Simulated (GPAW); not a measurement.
## Near-edge structure at the I K edge of Ag3SI (Pm-3m)

What does one-electron theory with a core hole give for the I K edge of Ag3SI (Pm-3m)?

Calculated with GPAW 26.7.0; X-ray absorption from dipole matrix elements to empty bands, plane-wave PAW LDA.

### Step 1. Starting point

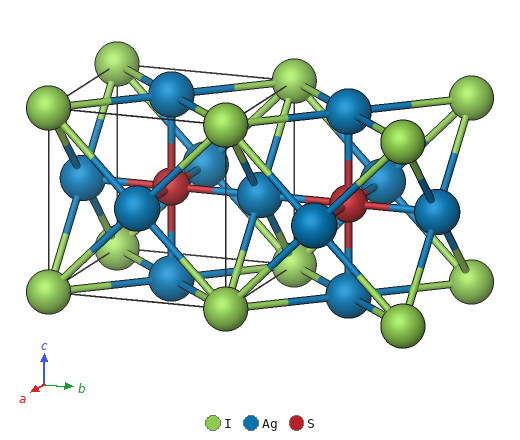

The starting structure, seen slightly off an axis (iodine green, silver blue, sulfur red). 1×2×1 cells are drawn. Some periodic images of atoms are drawn too.

Structure file:

```
I Ag S
1.0
     4.89000    0.00000    0.00000
     0.00000    4.89000    0.00000
     0.00000    0.00000    4.89000
I Ag S
1 3 1
Direct
  0.00000 0.00000 0.00000
  0.50000 0.00000 0.50000
  0.00000 0.50000 0.50000
  0.50000 0.50000 0.00000
  0.50000 0.50000 0.50000
```

### Step 2. The field without a hole

The ground state comes first: it tells whether the system has a gap, which decides how the excited electron is treated.

scf.py reads:

```python
import numpy as np
from ase import Atoms
from ase.parallel import parprint, paropen
from gpaw import GPAW, PW, FermiDirac, Mixer, MixerDif, setup_paths
from gpaw.test import gen
setup_paths.insert(0, '.')
gen('I', name='nch1s', xcname='LDA', corehole=(1, 0, 0), write_xml=True)
from gpaw.mpi import world
world.barrier()

atoms = Atoms('IAg3S',
    cell=[[4.89, 0, 0],
     [0, 4.89, 0],
     [0, 0, 4.89]],
    scaled_positions=[[0, 0, 0],
     [0.5, 0, 0.5],
     [0, 0.5, 0.5],
     [0.5, 0.5, 0],
     [0.5, 0.5, 0.5]],
    pbc=True)
atoms.calc = calc = GPAW(legacy_gpaw=True, mode=PW(430), xc='LDA', setups={0: 'nch1s'},
    kpts={'size': (5, 5, 5), 'gamma': True}, occupations=FermiDirac(0.05),
    charge=0, mixer=Mixer(0.1, 5, 50), maxiter=150,
    convergence={'density': 0.0001}, txt='scf.txt')
energy = atoms.get_potential_energy() + calc.get_reference_energy()
ef = calc.get_fermi_level()
out = dict(energy=energy, fermi=ef, forces=atoms.get_forces().tolist())
parprint(f'all-electron energy {energy:.4f} eV, Fermi level {ef:.4f} eV')
ev = np.array([[calc.get_eigenvalues(k, s) for k in range(len(calc.get_ibz_k_points()))] for s in range(calc.get_number_of_spins())])
out['homo'], out['lumo'], out['counts'] = ev[ev < ef].max(), ev[ev > ef].min(), sorted(set((ev < ef).sum((0, 2)).tolist()))
out['filled'] = (ev[:, 0] < ef).sum(1).tolist()
import json
with paropen('out.json', 'w') as f:
    json.dump(out, f)
```

On the command line:

```console
$ OMP_NUM_THREADS=1 mpirun -n 4 gpaw python scf.py
```

Numbers of over 12 decimals in the logs are rounded to 6 here.

What it wrote:

```text
Input parameters:
  convergence: {density: 0.0001}
  kpts: {gamma: True,
         size: (5, 5, 5)}
  maxiter: 150
  mixer: {backend: pulay,
          beta: 0.1,
          method: separate,
          nmaxold: 5,
          weight: 50}
  mode: {ecut: 430.0,
         name: pw}
  occupations: {fixmagmom: False,
                name: fermi-dirac,
                width: 0.05}
  setups: {0: nch1s}

Initialize ...

[... PAW data sets ...]

Reference energy: -637601.665929  # eV

Spin-paired calculation

[... convergence settings ...]
Symmetries present (total): 48
  [... symmetry matrices ...]

125 k-points: 5 x 5 x 5 Monkhorst-Pack grid
10 k-points in the irreducible part of the Brillouin zone
       k-points in crystal coordinates                weights
   0:     0.00000000    0.00000000    0.00000000          1/125
   1:     0.20000000    0.00000000    0.00000000          6/125
   2:     0.20000000    0.20000000    0.00000000         12/125
   3:     0.20000000    0.20000000    0.20000000          8/125
   4:     0.40000000    0.00000000    0.00000000          6/125
   5:     0.40000000    0.20000000    0.00000000         24/125
   6:     0.40000000    0.20000000    0.20000000         24/125
   7:     0.40000000    0.40000000    0.00000000         12/125
   8:     0.40000000    0.40000000    0.20000000         24/125
   9:     0.40000000    0.40000000    0.40000000          8/125

Wave functions: Plane wave expansion
  Cutoff energy: 430.000 eV
  Number of coefficients (min, max): 2349, 2393
  Pulay-stress correction: 0.000000 eV/Ang^3 (de/decut=0.000000)
  Using FFTW library
  Wavefunction extrapolation:
    Improved wavefunction reuse through dual PAW basis

Occupation numbers: Fermi-Dirac:
  width: 0.0500  # eV

Eigensolver
   Davidson(niter=2)

Densities:
  Coarse grid: 24*24*24 grid
  Fine grid: 48*48*48 grid
  Total Charge: 0.000000

Density mixing:
  Method: separate
  Backend: pulay
  Linear mixing parameter: 0.1
  old densities: 5
  Width of damping distribution: 1.1
  Damping of long wavelength oscillations: 50

[... Hamiltonian set-up ...]
Number of atoms: 5
Number of atomic orbitals: 44
Number of bands in calculation: 43
Number of valence electrons: 64
Bands to converge: occupied

... initialized

Initializing position-dependent things.

Density initialized from atomic densities
Creating initial wave functions:
  43 bands from LCAO basis set

Positions:
   0 I      0.000000    0.000000    0.000000    ( 0.0000,  0.0000,  0.0000)
   1 Ag     2.445000    0.000000    2.445000    ( 0.0000,  0.0000,  0.0000)
   2 Ag     0.000000    2.445000    2.445000    ( 0.0000,  0.0000,  0.0000)
   3 Ag     2.445000    2.445000    0.000000    ( 0.0000,  0.0000,  0.0000)
   4 S      2.445000    2.445000    2.445000    ( 0.0000,  0.0000,  0.0000)

Unit cell:
           periodic     x           y           z      points  spacing
  1. axis:    yes    4.890000    0.000000    0.000000    24     0.2037
  2. axis:    yes    0.000000    4.890000    0.000000    24     0.2037
  3. axis:    yes    0.000000    0.000000    4.890000    24     0.2037

  Lengths:   4.890000   4.890000   4.890000
  Angles:   90.000000  90.000000  90.000000

Effective grid spacing dv^(1/3) = 0.2038

iter:   1   -18.710350
iter:   2   -18.417960   -1.85  -1.62
iter:   3   -18.064579   -2.03  -1.71
iter:   4   -18.077660   -3.61  -1.93
iter:   5   -18.043109   -3.40  -1.95
iter:   6   -18.041117   -4.57  -2.76
iter:   7   -18.036208c  -3.96  -2.80
iter:   8   -18.036120c  -5.65  -3.15
iter:   9   -18.036101c  -6.09  -3.57
iter:  10   -18.036092c  -6.94  -3.82
iter:  11   -18.036093c  -6.90  -3.96
iter:  12   -18.036092c  -7.45c -4.58c

Converged after 12 iterations.

Dipole moment: (-0.000000, -0.000000, -0.000000) |e|*Ang

Energy contributions relative to reference atoms: (reference = -637601.665929)

Kinetic:        +11.794295
Potential:      -12.971811
External:        +0.000000
XC:             -17.071558
Entropy (-ST):   -0.000035
Local:           +0.213000
SIC:             +0.000000
--------------------------
Free energy:    -18.036110
Extrapolated:   -18.036092

Showing only first 2 kpts
 Kpt  Band  Eigenvalues  Occupancy
  0    30      3.34568    2.00000
  0    31      3.34568    2.00000
  0    32      5.62275    0.00515
  0    33      6.89296    0.00000

  1    30      3.52918    2.00000
  1    31      3.52918    2.00000
  1    32      6.57081    0.00000
  1    33      7.02415    0.00000

Fermi level: 5.32480

Gap: 0.733 eV
Transition (v -> c):
  (s=0, k=7, n=31, [0.40, 0.40, 0.00]) -> (s=0, k=0, n=32, [0.00, 0.00, 0.00])
Direct/indirect transitions are different
Direct gap: 1.227 eV
Transition at: (s=0, k=7, n=31, [0.40, 0.40, 0.00])

Forces in eV/Ang:
  0 I     0.00000    0.00000    0.00000
  1 Ag    0.00000    0.00000    0.00000
  2 Ag    0.00000    0.00000    0.00000
  3 Ag    0.00000    0.00000    0.00000
  4 S     0.00000   -0.00000    0.00000
Scalar-relativistic atomic LDA calculation for I (Iodine, Z=53)
Core hole in 1s state (1s occupation: 2.0)
750 radial gridpoints.
|------------------------------------------------|
|------------------------------------------------|
[... the atom generator's iteration count ...]

Energy contributions:
-------------------------
Kinetic:    +7449.955612
XC:          -175.139014
Potential: -14381.528657
-------------------------
Total:      -7106.712060

state      eigenvalue         ekin         rmax
-----------------------------------------------
1s^2.0 : -1209.139615  1543.035640        0.018
2s^2.0 :  -186.928855   323.216333        0.099
2p^6.0 :  -168.047964   304.619507        0.079
3s^2.0 :   -37.712101    93.981618        0.286
3p^6.0 :   -31.567703    87.105136        0.280
3d^10.0:   -22.279455    79.604171        0.232
4s^2.0 :    -6.613382    26.829787        0.681
4p^6.0 :    -4.680349    23.091242        0.715
4d^10.0:    -1.849952    16.785462        0.778
5s^2.0 :    -0.647743     4.526909        1.696
5p^5.0 :    -0.266097     2.796681        2.019
-----------------------------------------------
(units: Bohr and Hartree)

Generating PAW setup
Kinetic energy of the core from tauc = 7665.929858056256
Cutoffs:
rc(s)=2.200
rc(p)=2.200
rc(d)=2.200
rc(vbar)=1.980
rc(comp)=2.200
rc(nct)=2.200

Kinetic energy of the core states: 7426.918390
Charge: 0.0
Core electrons: 46.0
Valence electrons: 7.0
Pseudo-core charge: 1.967241
Shape function alpha=2.066
Pseudo-electron charge 9.858615
state    eigenvalue         norm
--------------------------------
5s(2) :    -0.647743     1.314114
*s    :     0.352257
5p(5) :    -0.266097     1.052629
*p    :     0.733903
*d    :     0.000000
--------------------------------

Diagonalizing with gridspacing h=0.050

state   all-electron     PAW
-------------------------------
5s:      -0.647743    -0.648146
5p:      -0.266097    -0.266411
*d:                    0.036048
*f:                    0.073074
-------------------------------
all-electron energy -637619.7020 eV, Fermi level 5.3248 eV
```

Run time: 7 s. Hardware: 4 MPI ranks of Arm Neoverse V2, shared host; peak memory 0.18 GiB; 28 s of CPU time.

The mesh shows a gap of 0.73 eV, so the hole is first treated in a charged cell, without the excited electron.

### Step 3. Spectrum without a core hole, I atom 1

This cheap baseline ignores the attraction of the hole: it shows the absorber's empty states as they are in the ground state. The data set with a hole of occupation 0 only carries the core orbital.

The absorber has 12 Ag at 3.46 Å (cuboctahedral, site symmetry m-3m).

xas.py reads:

```python
import numpy as np
from ase import Atoms
from ase.parallel import parprint, paropen
from gpaw import GPAW, PW, FermiDirac, Mixer, MixerDif, setup_paths
from gpaw.test import gen
setup_paths.insert(0, '.')
gen('I', name='nch1s', xcname='LDA', corehole=(1, 0, 0), write_xml=True)
from gpaw.mpi import world
world.barrier()

atoms = Atoms('IAg3S',
    cell=[[4.89, 0, 0],
     [0, 4.89, 0],
     [0, 0, 4.89]],
    scaled_positions=[[0, 0, 0],
     [0.5, 0, 0.5],
     [0, 0.5, 0.5],
     [0.5, 0.5, 0],
     [0.5, 0.5, 0.5]],
    pbc=True)
atoms.calc = calc = GPAW(legacy_gpaw=True, mode=PW(430), xc='LDA', setups={0: 'nch1s'},
    kpts={'size': (5, 5, 5), 'gamma': True}, occupations=FermiDirac(0.02),
    charge=0, mixer=Mixer(0.1, 5, 50), maxiter=150,
    convergence={'density': 0.0001}, txt='scf.txt')
energy = atoms.get_potential_energy() + calc.get_reference_energy()
ef = calc.get_fermi_level()
out = dict(energy=energy, fermi=ef, forces=atoms.get_forces().tolist())
parprint(f'all-electron energy {energy:.4f} eV, Fermi level {ef:.4f} eV')
ev = np.array([[calc.get_eigenvalues(k, s) for k in range(len(calc.get_ibz_k_points()))] for s in range(calc.get_number_of_spins())])
out['homo'], out['lumo'], out['counts'] = ev[ev < ef].max(), ev[ev > ef].min(), sorted(set((ev < ef).sum((0, 2)).tolist()))
out['filled'] = (ev[:, 0] < ef).sum(1).tolist()

from ase.units import Ha
from gpaw.xas import dipole_matrix_elements
nb = int(calc.get_number_of_electrons() / 2) + 73
top, nb = nb, nb + 8 + nb // 12
nscf = calc.fixed_density(kpts={'size': (4, 4, 4), 'gamma': True}, nbands=nb,
    convergence={'bands': top, 'eigenstates': 1e-5}, maxiter=60, txt='nscf.txt')
cell = atoms.cell.array
ops = [cell.T @ U.T @ np.linalg.inv(cell.T) for U in nscf.wfs.kd.symmetry.op_scc]
filled = [32]  # bands filled in the ground state, by spin
E = np.arange(-25, 34, 0.1)
fwhm = np.interp(E, [4, 25], [10.6, 10.6])
Y, X, zero, highest = 0, 0, 1e9, 1e9
for spin in range(nscf.get_number_of_spins()):
    wfs = nscf.wfs
    A = dipole_matrix_elements(wfs.setups[0])
    eps = np.zeros((wfs.kd.nibzkpts, nb))
    d = np.zeros((3, A.shape[1], wfs.kd.nibzkpts, nb), complex)
    for kpt in wfs.kpt_u:
        if kpt.s == spin and 0 in kpt.P_ani:
            eps[kpt.k] = kpt.eps_n * Ha
            d[:, :, kpt.k] = (kpt.weight * wfs.nspins / 2) ** 0.5 * np.inner(A, kpt.P_ani[0])
    world.sum(eps)
    world.sum(d)
    T = np.einsum('amkn,bmkn->abkn', d, d.conj()).real
    T = sum(np.einsum('ai,ijkn,bj->abkn', R, T, R) for R in ops) / len(ops)
    empty = np.ones_like(eps, bool) & (np.arange(nb) >= filled[spin])
    zero, highest = min(zero, eps[empty].min()), min(highest, eps[:, top - 1].min())
    lines = [(eps, T, empty)] if spin == 0 else lines + [(eps, T, empty)]
for eps, T, empty in lines:
    f = np.einsum('aakn->akn', T).reshape(3, -1)
    x = eps.ravel() - zero
    w = np.interp(x, E, fwhm) / 2.35482
    g = np.exp(-0.5 * ((E[:, None] - x) / w) ** 2) / (w * (2 * np.pi) ** 0.5)
    Y = Y + (f * empty.ravel()) @ g.T
    X = X + (f * ~empty.ravel()) @ g.T
out.update(E=E.round(2).tolist(), xas=Y.tolist(), xes=X.tolist(), zero=zero, valid=highest - zero, nk=len(eps), nb=nb)
for i in range(0, len(E), 10):
    parprint(f'{E[i]:7.2f}', *(f'{v:10.3e}' for v in Y[:, i]))
import json
with paropen('out.json', 'w') as f:
    json.dump(out, f)
```

On the command line:

```console
$ OMP_NUM_THREADS=1 mpirun -n 4 gpaw python xas.py
```

What it wrote:

```text
Input parameters:
  convergence: {density: 0.0001}
  kpts: {gamma: True,
         size: (5, 5, 5)}
  maxiter: 150
  mixer: {backend: pulay,
          beta: 0.1,
          method: separate,
          nmaxold: 5,
          weight: 50}
  mode: {ecut: 430.0,
         name: pw}
  occupations: {fixmagmom: False,
                name: fermi-dirac,
                width: 0.02}
  setups: {0: nch1s}

Initialize ...

[...]
*p    :     0.733903
*d    :     0.000000
--------------------------------

Diagonalizing with gridspacing h=0.050

state   all-electron     PAW
-------------------------------
5s:      -0.647743    -0.648146
5p:      -0.266097    -0.266411
*d:                    0.036048
*f:                    0.073074
-------------------------------
all-electron energy -637619.7020 eV, Fermi level 5.2813 eV
[...]
32.00  1.097e-08  1.097e-08  1.097e-08
  33.00  1.092e-08  1.092e-08  1.092e-08
[key lines of the parts left out:]
Converged after 12 iterations.
Dipole moment: (-0.000000, -0.000000, -0.000000) |e|*Ang
Free energy:    -18.036105
Fermi level: 5.28129
```

Run time: 18 s. Hardware: 4 MPI ranks; peak memory 0.22 GiB; 73 s of CPU time.

The I K spectrum, I atom 1, no core hole (energy from the lowest empty level; intensity scaled to a mean of 1 over the first 20 eV):

| E (eV) | intensity |
| --- | --- |
| -2.0 | 0.36 |
| -0.5 | 0.53 |
| 1.0 | 0.70 |
| 2.5 | 0.86 |
| 4.0 | 0.97 |
| 5.5 | 1.02 |
| 7.0 | 1.02 |
| 8.5 | 0.99 |
| 10.0 | 0.97 |
| 11.5 | 0.96 |
| 13.0 | 0.99 |
| 14.5 | 1.05 |
| 16.0 | 1.11 |
| 17.5 | 1.17 |
| 19.0 | 1.22 |
| 20.5 | 1.24 |
| 22.0 | 1.24 |
| 23.5 | 1.21 |
| 25.0 | 1.17 |
| 26.5 | 1.13 |
| 28.0 | 1.08 |
| 29.5 | 1.05 |
| 31.0 | 1.03 |

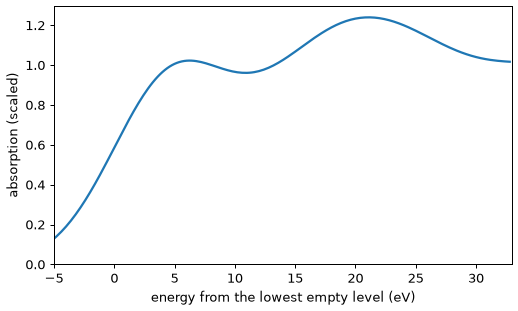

The I K edge, I atom 1, no core hole: main maxima at 6.2 and 21.0 eV.

Main maxima below 26 eV (height): 6.2 eV (1.02) and 21.0 eV (1.24). A K edge sees empty p states on the absorber.

The same matrix elements for filled bands give the I K emission of I atom 1 (ground-state approximation; energy from the lowest empty level, largest value 1):

| E (eV) | emission |
| --- | --- |
| -24.0 | 0.00 |
| -22.5 | 0.00 |
| -21.0 | 0.00 |
| -19.5 | 0.00 |
| -18.0 | 0.00 |
| -16.5 | 0.01 |
| -15.0 | 0.03 |
| -13.5 | 0.07 |
| -12.0 | 0.14 |
| -10.5 | 0.24 |
| -9.0 | 0.39 |
| -7.5 | 0.58 |
| -6.0 | 0.76 |
| -4.5 | 0.92 |
| -3.0 | 1.00 |
| -1.5 | 0.98 |
| 0.0 | 0.87 |
| 1.5 | 0.69 |
| 3.0 | 0.50 |

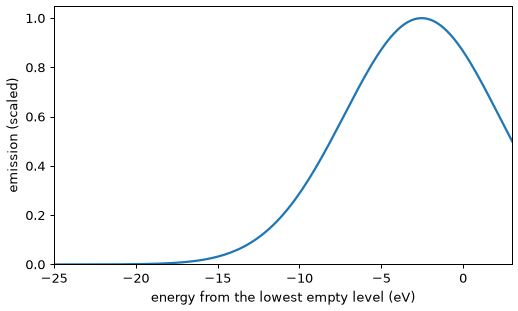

X-ray emission from the filled bands.

Emission maxima: -2.6 eV (1.00).

### Step 4. Reference energy of the supercell

The photon energy needs a difference of total energies, so the cell and mesh of the coming hole run are first run without a hole.

scf.py: that of step 2 with these lines changed.

```diff
@@ -10,14 +10,19 @@
 
-atoms = Atoms('IAg3S',
-    cell=[[4.89, 0, 0],
-     [0, 4.89, 0],
-     [0, 0, 4.89]],
+atoms = Atoms('I2Ag6S2',
+    cell=[[4.89, 0, 4.89],
+     [0, 4.89, 4.89],
+     [-4.89, 0, 4.89]],
     scaled_positions=[[0, 0, 0],
      [0.5, 0, 0.5],
+     [0.5, 0, 0],
+     [0, 0, 0.5],
+     [0, 0.5, 0],
+     [0.5, 0.5, 0.5],
      [0, 0.5, 0.5],
      [0.5, 0.5, 0],
-     [0.5, 0.5, 0.5]],
+     [0.25, 0.5, 0.75],
+     [0.75, 0.5, 0.25]],
     pbc=True)
 atoms.calc = calc = GPAW(legacy_gpaw=True, mode=PW(430), xc='LDA', setups={0: 'nch1s'},
-    kpts={'size': (5, 5, 5), 'gamma': True}, occupations=FermiDirac(0.05),
+    kpts={'size': (4, 4, 4), 'gamma': True}, occupations=FermiDirac(0.02),
     charge=0, mixer=Mixer(0.1, 5, 50), maxiter=150,
```

On the command line:

```console
$ OMP_NUM_THREADS=1 mpirun -n 4 gpaw python scf.py
```

What it wrote:

```text
Input parameters:
  convergence: {density: 0.0001}
  kpts: {gamma: True,
         size: (4, 4, 4)}
  maxiter: 150
  mixer: {backend: pulay,
          beta: 0.1,
          method: separate,
          nmaxold: 5,
          weight: 50}
  mode: {ecut: 430.0,
         name: pw}
  occupations: {fixmagmom: False,
                name: fermi-dirac,
                width: 0.02}
  setups: {0: nch1s}

Initialize ...

[...]
5s(2) :    -0.647743     1.314114
*s    :     0.352257
5p(5) :    -0.266097     1.052629
*p    :     0.733903
*d    :     0.000000
--------------------------------

Diagonalizing with gridspacing h=0.050

state   all-electron     PAW
-------------------------------
5s:      -0.647743    -0.648146
5p:      -0.266097    -0.266411
*d:                    0.036048
*f:                    0.073074
-------------------------------
all-electron energy -1275239.3986 eV, Fermi level 5.3388 eV
[key lines of the parts left out:]
Converged after 12 iterations.
Dipole moment: (-0.000000, -0.000000, -0.000000) |e|*Ang
Free energy:    -36.066725
Fermi level: 5.33882
```

The job ended after 21 s (4 MPI ranks; peak memory 0.29 GiB; 85 s of CPU time).

Reference energy: -1275239.399 eV with the cores included.

(Continued in part 2 of 2.)

[Banner, clock and machine lines of the logs are left out without a mark of their own.]

[Logs are printed without paths, hosts, clocks, repeated set-up lines and the standing remarks that a program may print on its own settings, such as how far it seeks lower states.]

[Hosts, paths, dates, database ids (printed as entryN), source tags and the programs' standing remarks are cut or masked in the printed files.]

[Lists of maxima count a maximum above −3 eV only where it reaches 4 % of the highest in the window and stands out from its surroundings by 2 % of it (1.5 % where it reaches 55 %); shoulders and weaker maxima are passed over, and of the rest the first, up to two pre-edge ones and the few strongest are named.]
